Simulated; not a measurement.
# Run report: W$_{12}$Cl, geometry relaxation (part 1 of 2)

- system: W$_{12}$Cl (slab, 13 atoms in the cell)
- method: DFT PBE, scalar-relativistic, plane waves, PAW, PAW set soft_1, no spin polarisation

The structure derives from an entry of the Crystallography Open Database. The input holds or restrains some coordinates. Forces given for the steps count only the free coordinates.

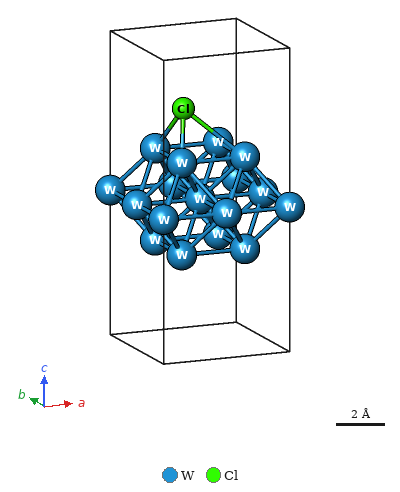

Fig. 1: The starting structure (ball-and-stick view of the cell of the calculation, with the vacuum cut short, seen slightly off an axis). An atom can appear more than once, as a periodic image. Near neighbours in the periodic cell (some may lie outside the picture): W has 8 W at 2.82 to 2.85 Å; W has 12 W at 2.82 to 2.85 Å; W has 1 Cl at 2.34 to 3.30 Å and 8 W at 2.82 to 2.85 Å; Cl has 3 W at 2.34 to 3.30 Å.

### Input file
```yaml
crystal:
  lattice:
    - [5.7094426449, 0.0, 0.0]
    - [0.0, 5.7094426449, 0.0]
    - [0.0, 0.0, 19.4446428585]
  atoms:
    - { symbol: W, position: [0.25, 0.25, 0.2057121866] }
    - { symbol: W, position: [0.25, 0.75, 0.2057121866] }
    - { symbol: W, position: [0.75, 0.25, 0.2057121866] }
    - { symbol: W, position: [0.75, 0.75, 0.2057121866] }
    - { symbol: W, position: [0.0, 0.0, 0.3071173] }
    - { symbol: W, position: [0.0, 0.5, 0.3071173] }
    - { symbol: W, position: [0.5, 0.0, 0.3071173] }
    - { symbol: W, position: [0.5, 0.5, 0.3071173] }
    - { symbol: W, position: [0.25, 0.25, 0.4085774635] }
    - { symbol: W, position: [0.25, 0.75, 0.4085774635] }
    - { symbol: W, position: [0.75, 0.25, 0.4085774635] }
    - { symbol: W, position: [0.75, 0.75, 0.4085774635] }
    - { symbol: Cl, position: [0.3333333333, 0.4166666667, 0.5157782594] }
basis:
  ecutwfc: 420
kpoints:
  mp_grid: { grid: [5, 5, 1] }
hamiltonian:
  xc: pbe
  pseudopotentials: { kind: paw, paw: { folder: soft_1 } }
scf:
  occupations: { method: gaussian, width: 0.1 }
output:
  forces: true
  eigenvalues: true
  write_density: true
  write_potential: true
  elf: true
  volumetric_format: npy
relax:
  adjacent_minimum: "off"
  f_tol: 0.025
  max_steps: 16
  constraints:
    - { sites: [0, 1, 2, 3, 4, 5, 6, 7, 8, 9, 10, 11] }
    - { sites: [12], fix: xy }
efield:
  axis: 3
  dipole_correction: true
  ramp_width: 0.04
```

Machine: 4 threads of Arm Neoverse V2, 24 GiB of memory available, shared host.

Launched with:
```bash
dft run input.yaml --threads 4 --pin off --max-ram 12288MiB --backend cpu --events-out ev --progress --plain --runs-dir out
```

### Log
```
Engine: dft, aarch64-unknown-linux-gnu
Pseudopotentials: kind: paw
Pseudopotential: W, paw, valence charge 14, recommended cutoff 420 eV (normal), [file]
Pseudopotential: Cl, paw, valence charge 7, recommended cutoff 420 eV (normal), [file]
Functional definition: PBE
  parameter kappa = 0.804
  parameter beta = 0.06672455060314922
  exchange = pbe_x(kappa = kappa, mu = beta*pi^2/3)
  correlation = pbe_c(beta = beta)
Crystal: 13 atoms, lattice volume = 633.851 Å³
Basis set: ecut = 420 eV, 12501 PW (Γ), exchange–correlation on 80×80×270 points (8 copies of the dense FFT grid, shifted against one another)
Bands: 105, of which v1, the nominal top of the filled ones, is band 88 counted from 1 (87 counted from 0)
Symmetry: 1 space group operations
Space group: P1 (ITA 1), of the structure as read, at distance tolerance 8.6e-5 Å
k-points: 13 of 25 (time reversal used)
Non-local potential: W, projectors of the file, l = 0: 3, l = 1: 2, l = 2: 2, l = 3: 1
Non-local potential: Cl, projectors of the file, l = 0: 2, l = 1: 2, l = 2: 1
PAW form: soft (Blöchl's): semilocal exchange-correlation on the pseudo side does not see the compensation charge
PAW one-centre angular grid: W, 590 points (default); XC on 64 Gauss nodes
PAW one-centre angular grid: Cl, 110 points (default); XC on 64 Gauss nodes
Initial density: superposition of atomic densities (neutral atoms: chi_scale 0, normalization atom)
Initial wavefunctions: pseudopotential atomic-orbital guess
Functional: x = pbe(κ = 0.804, μ = 0.2195149727645171), c = pbe(β = 0.06672455060314922)
SCF iter   1: F=—  HF=-125703.286262 eV  |F-HF|=—  |Δ(HF+E_count)|=         —  Δρ=4.36e-2  dr2=8.40e1  ethr=3.10e-3  p=-0.000 e·Å  D=-5.05e-7 V/Å  ΔV_dip=0.00 eV  dr2_dipole=7.89e-2  V_vac-E_F(+/−)=6.88/6.88 eV  ⟨swp⟩=9.5  Hψ=6529  notcnv=0
efield: sawtooth ramp at fractional position 0.8407 (placed from the atoms, in the widest stretch of the axis that holds none; the zero of the levels goes with the place), width 0.0400; the density the first Hamiltonian is built on has a dipole p = -0.000 e·Å; the dipole correction subtracts the counter field D = -5.05e-7 V/Å, which shifts the + side's vacuum level by +0.00 eV against the − side's; the planar-averaged density in the ramp window peaks in size at 1.1e-6 e/Å³
preconditioner: auto → LDOS  [metal: Δε(μ)=0.005 eV  Ē_g=4.696 eV  σ=0.100 eV  W_gap=0.03  n_scr=96 (ndim 8)  ℏωp=13.1 eV  f_vac=0.553  D(μ)=14.25/eV (n_scr^D=84)  β→1.0]
SCF iter   2: F=—  HF=-125696.327840 eV  |F-HF|=—  |Δ(HF+E_count)|=    6.96e0  Δρ=3.17e-2  dr2=3.37e1  ethr=3.10e-3  p=0.088 e·Å  D=2.51e-2 V/Å  ΔV_dip=-0.49 eV  dr2_dipole=1.67e0  V_vac-E_F(+/−)=4.04/4.53 eV  ⟨swp⟩=3.8  Hψ=3151  notcnv=0  defer=104
SCF iter   3: F=—  HF=-125693.949914 eV  |F-HF|=—  |Δ(HF+E_count)|=    2.38e0  Δρ=6.22e-3  dr2=1.56e0  ethr=3.10e-3  p=0.031 e·Å  D=8.91e-3 V/Å  ΔV_dip=-0.17 eV  dr2_dipole=1.16e-2  V_vac-E_F(+/−)=5.03/5.20 eV  ⟨swp⟩=3.4  Hψ=2648  notcnv=0  defer=92
SCF iter   4: F=—  HF=-125693.796133 eV  |F-HF|=—  |Δ(HF+E_count)|=   1.54e-1  Δρ=2.52e-3  dr2=1.18e-1  ethr=8.93e-4  p=0.022 e·Å  D=6.33e-3 V/Å  ΔV_dip=-0.12 eV  dr2_dipole=1.35e-2  V_vac-E_F(+/−)=4.66/4.79 eV  ⟨swp⟩=2.9  Hψ=2121  notcnv=0  defer=89
SCF iter   5: F=—  HF=-125693.789258 eV  |F-HF|=—  |Δ(HF+E_count)|=   6.88e-3  Δρ=9.79e-4  dr2=1.83e-2  ethr=6.73e-5  p=0.015 e·Å  D=4.40e-3 V/Å  ΔV_dip=-0.09 eV  dr2_dipole=1.67e-3  V_vac-E_F(+/−)=4.61/4.69 eV  ⟨swp⟩=2.1  Hψ=1973  notcnv=0  defer=89
SCF iter   6: F=—  HF=-125693.788257 eV  |F-HF|=—  |Δ(HF+E_count)|=   1.00e-3  Δρ=2.75e-4  dr2=1.36e-3  ethr=1.05e-5  p=0.010 e·Å  D=2.93e-3 V/Å  ΔV_dip=-0.06 eV  dr2_dipole=2.16e-4  V_vac-E_F(+/−)=4.60/4.65 eV  ⟨swp⟩=2.0  Hψ=1786  notcnv=0  defer=89
SCF iter   7: F=—  HF=-125693.788091 eV  |F-HF|=—  |Δ(HF+E_count)|=   1.66e-4  Δρ=9.89e-5  dr2=9.10e-5  ethr=7.79e-7  p=0.008 e·Å  D=2.40e-3 V/Å  ΔV_dip=-0.05 eV  dr2_dipole=4.19e-7  V_vac-E_F(+/−)=4.59/4.63 eV  ⟨swp⟩=3.4  Hψ=2624  notcnv=0  defer=89
SCF iter   8: F=-125693.788135 eV  HF=-125693.788133 eV  |F-HF|=2.41e-6  |Δ(HF+E_count)|=   4.16e-5  Δρ=3.21e-5  dr2=1.02e-5  ethr=8.93e-9  p=0.008 e·Å  D=2.17e-3 V/Å  ΔV_dip=-0.04 eV  dr2_dipole=2.17e-7  V_vac-E_F(+/−)=4.59/4.63 eV  ⟨swp⟩=26.1  Hψ=16410  notcnv=0
SCF 1 converged in 8 iterations: F = -125693.788135 eV  dr2 = 1.02e-5
  greatest PAW one-centre occupation: 0.999 electrons in one spin orbital (limit 2), on the W atom at site 7 (counted from 0), in its partial waves of l = 0
relax step   1: F+E_penalty+E_count = -125693.78813492 eV  Δ(F+E_penalty+E_count) = +0.000e0 eV  max|allowed force component| = 1.088e-1 eV/Å  Δτ_max = 0.0000 Å  (8 SCF iters, dr2 threshold 1.56e-5 eV, accepted)
Initial density: handed on by an earlier stage of this run
Initial wavefunctions: those handed on with the density
iter 1 solved again at ethr=4.47e-7 eV; its pass at ethr=3.10e-3 eV (dr2=7.83e-4 eV) is discarded
SCF iter   1: F=—  HF=-125693.789100 eV  |F-HF|=—  |Δ(HF+E_count)|=         —  Δρ=2.04e-4  dr2=7.68e-4  ethr=4.47e-7  p=0.008 e·Å  D=2.17e-3 V/Å  ΔV_dip=-0.04 eV  dr2_dipole=1.98e-4  V_vac-E_F(+/−)=4.59/4.63 eV  ⟨swp⟩=2.3  Hψ=3769  notcnv=0
efield: sawtooth ramp at fractional position 0.8407 (handed on by an earlier solve), width 0.0400; the density the first Hamiltonian is built on has a dipole p = 0.008 e·Å; the dipole correction subtracts the counter field D = 2.17e-3 V/Å, which shifts the + side's vacuum level by -0.04 eV against the − side's; the planar-averaged density in the ramp window peaks in size at 4.7e-6 e/Å³
preconditioner: auto → LDOS  [metal: Δε(μ)=0.036 eV  Ē_g=4.231 eV  σ=0.100 eV  W_gap=0.20  n_scr=96 (ndim 8)  ℏωp=13.1 eV  f_vac=0.560  D(μ)=21.42/eV (n_scr^D=146)  β→1.0]
SCF iter   2: F=—  HF=-125693.788997 eV  |F-HF|=—  |Δ(HF+E_count)|=   1.03e-4  Δρ=1.24e-4  dr2=1.75e-4  ethr=4.39e-7  p=0.003 e·Å  D=9.31e-4 V/Å  ΔV_dip=-0.02 eV  dr2_dipole=1.87e-5  V_vac-E_F(+/−)=4.61/4.63 eV  ⟨swp⟩=3.0  Hψ=2029  notcnv=0
SCF iter   3: F=—  HF=-125693.788767 eV  |F-HF|=—  |Δ(HF+E_count)|=   2.30e-4  Δρ=3.62e-5  dr2=1.81e-5  ethr=1.00e-7  p=0.004 e·Å  D=1.18e-3 V/Å  ΔV_dip=-0.02 eV  dr2_dipole=1.68e-8  V_vac-E_F(+/−)=4.60/4.63 eV  ⟨swp⟩=3.0  Hψ=2542  notcnv=0
SCF iter   4: F=—  HF=-125693.788765 eV  |F-HF|=—  |Δ(HF+E_count)|=   2.78e-6  Δρ=8.77e-6  dr2=2.19e-6  ethr=1.03e-8  p=0.004 e·Å  D=1.05e-3 V/Å  ΔV_dip=-0.02 eV  dr2_dipole=2.03e-7  V_vac-E_F(+/−)=4.60/4.63 eV  ⟨swp⟩=2.9  Hψ=2507  notcnv=0
SCF iter   5: F=-125693.788764 eV  HF=-125693.788765 eV  |F-HF|=4.52e-7  |Δ(HF+E_count)|=   3.33e-7  Δρ=5.31e-6  dr2=6.26e-7  ethr=4.23e-10  p=0.004 e·Å  D=1.01e-3 V/Å  ΔV_dip=-0.02 eV  dr2_dipole=9.81e-8  V_vac-E_F(+/−)=4.61/4.62 eV  ⟨swp⟩=17.8  Hψ=12250  notcnv=0
SCF 2 converged in 5 iterations: F = -125693.788764 eV  dr2 = 6.26e-7
relax step   2: F+E_penalty+E_count = -125693.78876443 eV  Δ(F+E_penalty+E_count) = -6.295e-4 eV  max|allowed force component| = 6.214e-3 eV/Å  Δτ_max = 0.0109 Å  (5 SCF iters, dr2 threshold 7.40e-7 eV, accepted)
iter 1 solved again at ethr=3.61e-10 eV; its pass at ethr=3.10e-3 eV (dr2=6.31e-7 eV) is discarded
SCF iter   1: F=—  HF=-125693.788742 eV  |F-HF|=—  |Δ(HF+E_count)|=         —  Δρ=5.32e-6  dr2=6.29e-7  ethr=3.61e-10  p=0.004 e·Å  D=1.01e-3 V/Å  ΔV_dip=-0.02 eV  dr2_dipole=9.92e-8  V_vac-E_F(+/−)=4.61/4.62 eV  ⟨swp⟩=1.0  Hψ=3250  notcnv=0
efield: sawtooth ramp at fractional position 0.8407 (handed on by an earlier solve), width 0.0400; the density the first Hamiltonian is built on has a dipole p = 0.004 e·Å; the dipole correction subtracts the counter field D = 1.01e-3 V/Å, which shifts the + side's vacuum level by -0.02 eV against the − side's; the planar-averaged density in the ramp window peaks in size at 4.9e-6 e/Å³
preconditioner: auto → LDOS  [metal: Δε(μ)=0.036 eV  Ē_g=4.229 eV  σ=0.100 eV  W_gap=0.20  n_scr=96 (ndim 8)  ℏωp=13.1 eV  f_vac=0.560  D(μ)=21.40/eV (n_scr^D=146)  β→1.0]
SCF iter   2: F=—  HF=-125693.788765 eV  |F-HF|=—  |Δ(HF+E_count)|=   2.26e-5  Δρ=4.05e-6  dr2=2.73e-7  ethr=3.59e-10  p=0.004 e·Å  D=1.00e-3 V/Å  ΔV_dip=-0.02 eV  dr2_dipole=3.56e-9  V_vac-E_F(+/−)=4.61/4.62 eV  ⟨swp⟩=2.0  Hψ=2256  notcnv=0
SCF iter   3: F=-125693.788765 eV  HF=-125693.788765 eV  |F-HF|=2.89e-8  |Δ(HF+E_count)|=   5.40e-8  Δρ=1.26e-6  dr2=4.57e-8  ethr=5.71e-11  p=0.004 e·Å  D=1.00e-3 V/Å  ΔV_dip=-0.02 eV  dr2_dipole=6.81e-9  V_vac-E_F(+/−)=4.61/4.62 eV  ⟨swp⟩=9.1  Hψ=10122  notcnv=0
SCF 3 converged in 3 iterations: F = -125693.788765 eV  dr2 = 4.57e-8
relax step   3: F+E_penalty+E_count = -125693.78876497 eV  Δ(F+E_penalty+E_count) = -5.358e-7 eV  max|allowed force component| = 6.264e-3 eV/Å  Δτ_max = 0.0000 Å  (3 SCF iters, accepted)
```

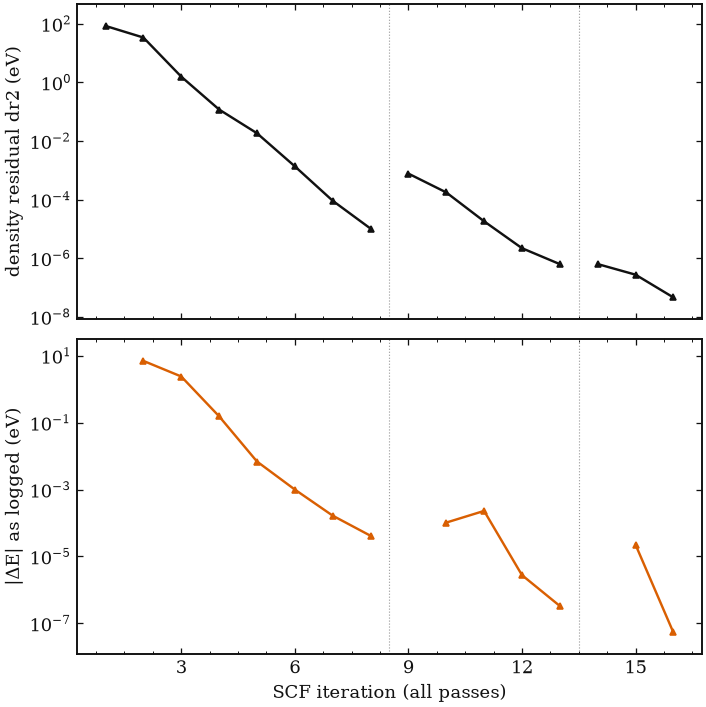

Fig. 2: Convergence of the self-consistent field: density residual dr2 and size of the energy change against the SCF iteration. The dotted lines part the SCF passes of the relaxation: geometry steps, rejected trials and re-solves on a re-selected basis. The passes take 8, 5 and 3 iterations.

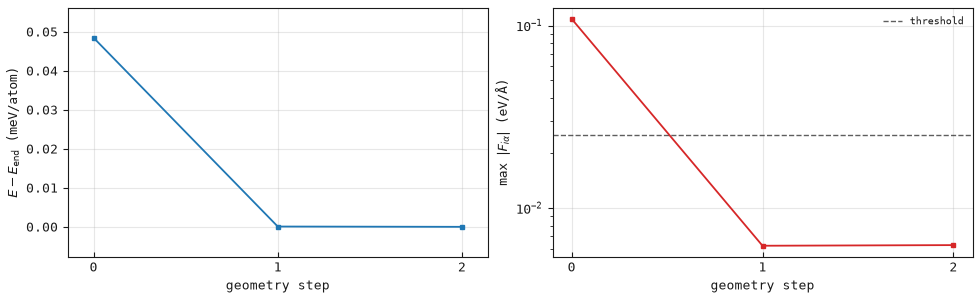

Fig. 3: Progress of the restrained relaxation, step by step (the first geometry is step 0 here and step 1 in the log). The energy falls by next to nothing (0.0 meV per atom) in 2 geometry steps. Largest force component: 0.11 eV/Å at the start, 0.0063 eV/Å at the end. Cl13 moves most: 0.011 Å. W stays in place. The cell stays as it was. Among the contacts that change: W9–Cl13 2.340 → 2.350 Å, W10–Cl13 2.862 → 2.870 Å, W11–Cl13 3.303 → 3.310 Å. (Atoms are counted from 1 in the order of the input.)

```
WARN: The output density's exchange-correlation potential varies sharply where the density is thin. Do not read a vacuum level from v_tot or v_xc, or from such a field of the output density. On a cell that repeats whose density bears no net charge and no dipole along the vacuum's axis use v_es (v_loc + v_h of the components); under efield.dipole_correction with no amplitude use v_es + v_field, which holds any external_charges[].barrier, or the levels of the report's work_function block, which leave it out; under a non-zero efield.amplitude the vacuum is tilted and has no level; on a cell that repeats and bears such a dipole with no correction it is tilted too, and efield.dipole_correction with no amplitude gives each side of its ramp a level where efield: is served; in a cell that repeats whose density bears a net charge (total_charge, or a fill off its count) it is curved and has none; of a slab under crystal.periodic whose density bears no net charge use v_es, which has a level on each side, short of where the two are joined; of another it falls or rises all the way out and has none; of a slab beside external_charges read slab_vacuum_level instead, which it has where they leave it neutral. The grid or the basis barely resolves most such structure, and the values can differ between equally converged runs; as a rule a tighter scf.convergence.dr2_threshold does not remove it. Where the density itself ripples (under the LDA too) a higher basis.ecutwfc lessens it. The files hold the spikes' plane waves up to the density's cutoff. Files: v_tot_of_output_density and the like, and their columns of v_z.tsv (output.write_potential); v_xc_of_output_density and the like, and their columns of v_comp_z.tsv (output.write_potential_components). Measured: with its Gaussian average of σ = 0.25 Å subtracted twice, the exchange-correlation potential is over 0.1 eV at 169 of the grid points where the equally averaged density (valence and model cores) is under 1e-3 e/Å³, and 0.260 eV at the most among them, at an averaged density of 5.3e-8 e/Å³. The input density's (outcome.potential() and, of a run that writes arrays, v_tot and v_xc) is over 0.1 eV, so measured, at 15 points of its own thin density, 0.112 eV at the most. See output.write_potential in the manual, Limitations
SCF converged after 3 iterations
Free energy (F): -125693.788765 eV
Harris-Foulkes:  -125693.788765 eV  (|F-HF|=2.89e-8)
Internal energy: -125693.681757 eV  (E = F + TS)
E sigma→0 (E₀):  -125693.735261 eV
Entropy (-TS):   -0.107008 eV (-8.231 meV/atom)
Fermi energy:    3.903463 eV
Dipole field:    D = 0.001065 V/Å  (p = 0.003729 e·Å, saw-weighted, corrected)
Work function:   Φ+ = 4.6046 eV   Φ− = 4.6253 eV
Levels:          The Fermi level and band energies are counted from a zero that moves with the ramp; work functions are not
--- Per-component energies (eV) ---
  E_band       = -4054.120797
  E_kinetic    = 5182.396383
  E_local      = -134706.838217  (includes V_loc(G=0)·N_el)
  E_nonlocal   = -265.659034
  E_hartree    = 65273.008745
  E_xc         = -3295.244955
  E_vxc        = -2859.814050  (∫ρ·V_xc dr)
  E_paw        = -103591.683124  (= ΣΔE_a)
  E_vpaw       = -1950.368235  (= ΣTr[D̂ρ^β])
  E_aug_tail   = 0.001961  (compensation charges beyond the density's cutoff)
  E_efield     = 0.000002  (sawtooth field / dipole correction)
  E_vefield    = 0.163882  (∫n·V_field dr)
  E_ewald      = 45710.336482
  E_smearing   = -0.107008  (= −TS)
  E_closure    = 0.000000  (closes the sum)
  Σ components = -125693.788765   (vs F -125693.788765, Δ=0.00e0)
```

Time and hardware: the PBE relaxation behind this (13 atoms in its input) needed 62 s of wall time on 4 threads of Arm Neoverse V2. The machine was shared, so the time is rough. The program was a development build.
